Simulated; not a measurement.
**Al₂Cl₂F₄: reading failed and doubtful runs**

3 inputs were typed for Al₂Cl₂F₄. Each is run as it stands; the log then has to tell whether the result can be used.

Program: an electronic-structure code, Gaussian basis. Level of theory: the settings change from run to run. These are calculated values, not measurements.

## Step 1: The molecule

The structure was relaxed beforehand with PBE0-D4 in a triple-zeta def2 set.

8 atoms, charge 0, spin multiplicity 1.

Atoms are counted from 1 here; the program's logs count them from 0.

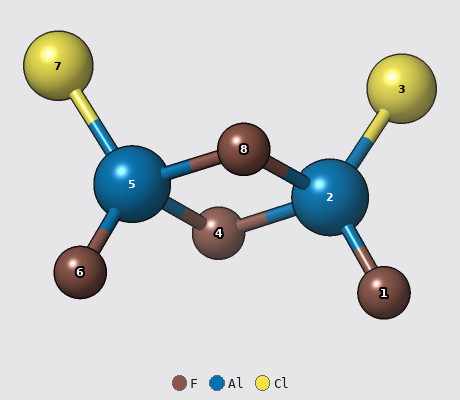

The geometry (fluorine brown, aluminium blue, chlorine yellow); atoms are numbered from 1 in the order of the file.

Coordinates:

```tsv
atom	x (Å)	y (Å)	z (Å)
F1	-0.1501	-1.2662	2.2777
Al2	0.5684	-0.9147	0.8577
Cl3	2.3336	-1.7678	0.2200
F4	-0.6674	-0.8480	-0.4532
Al5	-0.6895	0.9310	-0.7437
F6	-2.0805	1.5661	-0.1798
Cl7	0.1518	1.4336	-2.5576
F8	0.5337	0.8660	0.5789
```

## Step 2: Input 1

File in.yaml:

```yaml
crystal:
  periodic: [false, false, false]
  atoms:
    - {symbol: F, position_ang: [0.065730, -0.790390, 1.427154]}
    - {symbol: Al, position_ang: [0.271533, -0.660607, 0.427809]}
    - {symbol: Cl, position_ang: [1.395358, -1.245963, 0.207688]}
    - {symbol: F, position_ang: [-0.526286, -0.475460, -0.221702]}
    - {symbol: Al, position_ang: [-0.294148, 0.439243, -0.428781]}
    - {symbol: F, position_ang: [-1.430908, 1.067060, -0.225478]}
    - {symbol: Cl, position_ang: [0.198500, 0.903057, -1.742037]}
    - {symbol: F, position_ang: [0.279445, 0.624436, 0.416180]}
basis:
  gaussian: {orbitals: pcseg-2}
hamiltonian: {xc: {name: B3LYP}, dispersion: d3bjatm}
output: {forces: true}
```

Started as:

```
$ dft run in.yaml --threads 4 --pin off --events-out ev --progress --plain --max-ram 11315MiB
```

Standard output, cut to the lines that bear on the results:

```text
Functional definition: B3LYP
  name "B3LYP"
  cite "Stephens, Devlin, Chabalowski & Frisch, J. Phys. Chem. 98, 11623 (1994) doi:10.1021/j100096a001"
  cite "Becke, Phys. Rev. A 38, 3098 (1988) doi:10.1103/PhysRevA.38.3098"
  cite "Lee, Yang & Parr, Phys. Rev. B 37, 785 (1988) doi:10.1103/PhysRevB.37.785"
  cite "Vosko, Wilk & Nusair, Can. J. Phys. 58, 1200 (1980) doi:10.1139/p80-159"
[...]
1714 factors; their error is unknown
[...]
mean field -48974.84862276 eV, -1799.7924905419 hartree, gradient 2.0e-5 eV, S^2 0.000000; 0 other end points of the search recorded, 0 dependent functions left out
[...]
reference -48974.84890275 eV, -1799.7925008311 hartree; 48, 48 occupied and 208, 208 virtual orbitals, 1714 factors
Total energy: -48975.45377223 eV, -1799.8147293745 hartree
Atom 0 at     0.065730    -0.790390     1.427154 Å, force   -33.512534   -19.325161   136.920449 eV/Å
Atom 1 at     0.271533    -0.660607     0.427809 Å, force    45.355123    -8.212389   -21.389234 eV/Å
Atom 2 at     1.395358    -1.245963     0.207688 Å, force    87.913111   -46.293618   -21.801060 eV/Å
Atom 3 at    -0.526286    -0.475460    -0.221702 Å, force  -133.971882  -159.207513   -39.001191 eV/Å
Atom 4 at    -0.294148     0.439243    -0.428781 Å, force   -31.391760   144.024365  -119.036504 eV/Å
Atom 5 at    -1.430908     1.067060    -0.225478 Å, force   -26.946220    15.463355     4.920556 eV/Å
Atom 6 at     0.198500     0.903057    -1.742037 Å, force    16.796896    14.016263   -42.913736 eV/Å
Atom 7 at     0.279445     0.624436     0.416180 Å, force    75.757266    59.534699   102.300720 eV/Å
Dipole moment:     0.011410    -0.325743     0.166536 e Å
```

Wall time 10 s (4 threads of Arm Neoverse V2, shared host); peak memory 1.1 GiB.

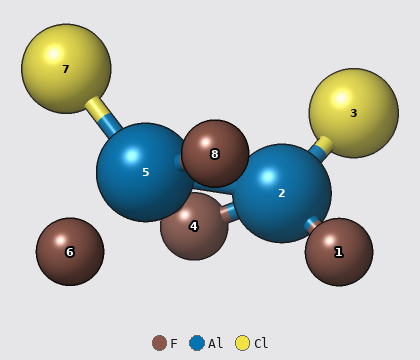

The geometry of this input.

Diagnosis: The run converged, but a converged run isn't a right one. The geometry is squeezed well below its size. The shortest distance is 0.97 Å (F4–Al5), against 1.63 Å in the relaxed molecule. Its coordinates are also moved off the relaxed structure (shortest distance 0.97 Å, against 1.63 Å), and have to be restored too. Its energy is no property of the relaxed molecule. To mend it, use the relaxed coordinates.

## Step 3: Input 2

File in.yaml:

```yaml
crystal:
  periodic: [false, false, false]
  atoms:
    - {symbol: F, position_ang: [-0.138095, -1.164945, 2.095457]}
    - {symbol: Al, position_ang: [0.522942, -0.841554, 0.789053]}
    - {symbol: Cl, position_ang: [2.146951, -1.626381, 0.202418]}
    - {symbol: F, position_ang: [-0.614000, -0.780205, -0.416938]}
    - {symbol: Al, position_ang: [-0.634374, 0.856542, -0.684247]}
    - {symbol: F, position_ang: [-1.914073, 1.440850, -0.165399]}
    - {symbol: Cl, position_ang: [0.139631, 1.318951, -2.352958]}
    - {symbol: F, position_ang: [0.491027, 0.796751, 0.532595]}
basis:
  gaussian: {orbitals: def2-mTZVP}
magnetization: {spin_polarized: true, initial_magnetization: 3}
hamiltonian: {xc: {name: PBE0}, pseudopotentials: {relativity: none}}
output: {forces: true}
```

Launched as before.

Standard output:

```text
Error: a molecule whose nuclei and cores have a total charge of 96 cannot have a net charge of 0 together with 3 unpaired electrons
```

Run time: 0.05 s. Hardware: 4 threads of Arm Neoverse V2, shared host.

What is wrong: Refused before any calculation. The number of unpaired electrons doesn't fit the electron count. Its coordinates are also moved off the relaxed structure (shortest distance 1.50 Å, against 1.63 Å), and have to be restored too. To mend it, make charge and initial_magnetization agree: an even electron count takes an even number of unpaired electrons.

## Step 4: Input 3

File in.yaml:

```yaml
crystal:
  periodic: [false, false, false]
  atoms:
    - {symbol: F, position_ang: [-0.238986, -1.522061, 2.944442]}
    - {symbol: Al, position_ang: [0.823953, -1.074823, 1.140648]}
    - {symbol: Cl, position_ang: [2.852833, -2.158523, 0.402918]}
    - {symbol: F, position_ang: [-0.817664, -1.055865, -0.594009]}
    - {symbol: Al, position_ang: [-0.874801, 1.341628, -0.993678]}
    - {symbol: F, position_ang: [-2.610378, 2.105363, 0.015318]}
    - {symbol: Cl, position_ang: [0.053885, 1.620825, -3.306232]}
    - {symbol: F, position_ang: [0.759245, 1.026406, 0.789975]}
basis:
  gaussian: {orbitals: def2-SVP}
hamiltonian: {xc: {name: B3LYP}, dispersion: d4, pseudopotentials: {relativity: scalar}}
accuracy: high
relax: {f_tol: 0.001, max_steps: 2}
```

Launched as before.

Standard output:

```text
Functional definition: B3LYP
  name "B3LYP"
  cite "Stephens, Devlin, Chabalowski & Frisch, J. Phys. Chem. 98, 11623 (1994) doi:10.1021/j100096a001"
  cite "Becke, Phys. Rev. A 38, 3098 (1988) doi:10.1103/PhysRevA.38.3098"
  cite "Lee, Yang & Parr, Phys. Rev. B 37, 785 (1988) doi:10.1103/PhysRevB.37.785"
  cite "Vosko, Wilk & Nusair, Can. J. Phys. 58, 1200 (1980) doi:10.1139/p80-159"
  parameter a0 = 0.2
  parameter ax = 0.72
  parameter ac = 0.81
  exchange = (1 - a0 - ax)*slater_x + ax*b88_x + a0*exact_x
  correlation = (1 - ac)*vwn_rpa_c + ac*lyp_c
2528 factors; integrals over basis functions are off by at most 2.2e-9 eV
mean field evaluation 1: about -49178.0951 eV, gradient 7.7e1 eV
mean field evaluation 2: about -48992.0845 eV, gradient 2.9e2 eV
mean field evaluation 4: about -49189.1898 eV, gradient 2.2e1 eV
mean field evaluation 8: about -49189.9426 eV, gradient 4.9e-1 eV
mean field evaluation 16: about -49190.0034 eV, gradient 4.5e-3 eV
mean field -49190.00342879 eV, -1807.6992838261 hartree, gradient 2.7e-8 eV, S^2 0.000000; 0 other end points of the search recorded, 0 dependent functions left out
the calculation of the forces begins
reference -49190.00347892 eV, -1807.6992856686 hartree; 48, 48 occupied and 80, 80 virtual orbitals, 2528 factors
relax step   1: F+E_penalty+E_count = -49190.35235756 eV  Δ(F+E_penalty+E_count) = +0.000e0 eV  max|allowed force component| = 4.273e0 eV/Å  Δτ_max = 0.0000 Å  (41 SCF iters, accepted)
these checks for a lower state are left out or cut short: starts, cluster_reference, orbital_swaps, neighbouring_geometries, increment
2544 factors; integrals over basis functions are off by at most 2.7e-9 eV
mean field evaluation 32: about -49193.7530 eV, gradient 1.2e1 eV
mean field -49194.22430299 eV, -1807.8543980920 hartree, gradient 2.1e-8 eV, S^2 0.000000; 0 other end points of the search recorded, 0 dependent functions left out
the calculation of the forces begins
reference -49194.22435226 eV, -1807.8543999026 hartree; 48, 48 occupied and 80, 80 virtual orbitals, 2544 factors
relax step   2: F+E_penalty+E_count = -49194.55421104 eV  Δ(F+E_penalty+E_count) = -4.202e0 eV  max|allowed force component| = 4.128e0 eV/Å  Δτ_max = 0.1948 Å  (45 SCF iters, accepted)
Error: geometry relaxation did not converge after 2 steps: max|allowed force component| = 4.13e0 eV/Å (threshold 1.0e-3). Raise `relax.max_steps` over both its present limit and 2, loosen `relax.f_tol`, or start from a geometry closer to equilibrium. Where this run's directory can be resumed (`checkpoint.write`), a resume goes on for up to `relax.max_steps` more
```

It took 14 s on 4 threads of Arm Neoverse V2, shared host; peak memory 0.68 GiB.

Diagnosis: It stopped unconverged. The relaxation is allowed too few steps for its threshold. The start was also shaken off the relaxed geometry, so there is far to go. Its coordinates are also moved off the relaxed structure (shortest distance 2.13 Å, against 1.63 Å), and have to be restored too. To mend it, raise relax.max_steps.

## Step 5: Summary

```tsv
input	level	ended	cause	time
1	B3LYP/pcseg-2	converged	the geometry is squeezed well below its size	10 s
2	PBE0/def2-mTZVP	refused	the number of unpaired electrons doesn't fit the electron count	0.05 s
3	B3LYP/def2-SVP	not converged	the relaxation is allowed too few steps for its threshold	14 s
```

1 converged, 1 refused, 1 not converged. A refusal costs next to no computing time. The dangerous case is the input that converges on a wrong geometry, charge, spin, basis or grid: often only a look at the input shows it.
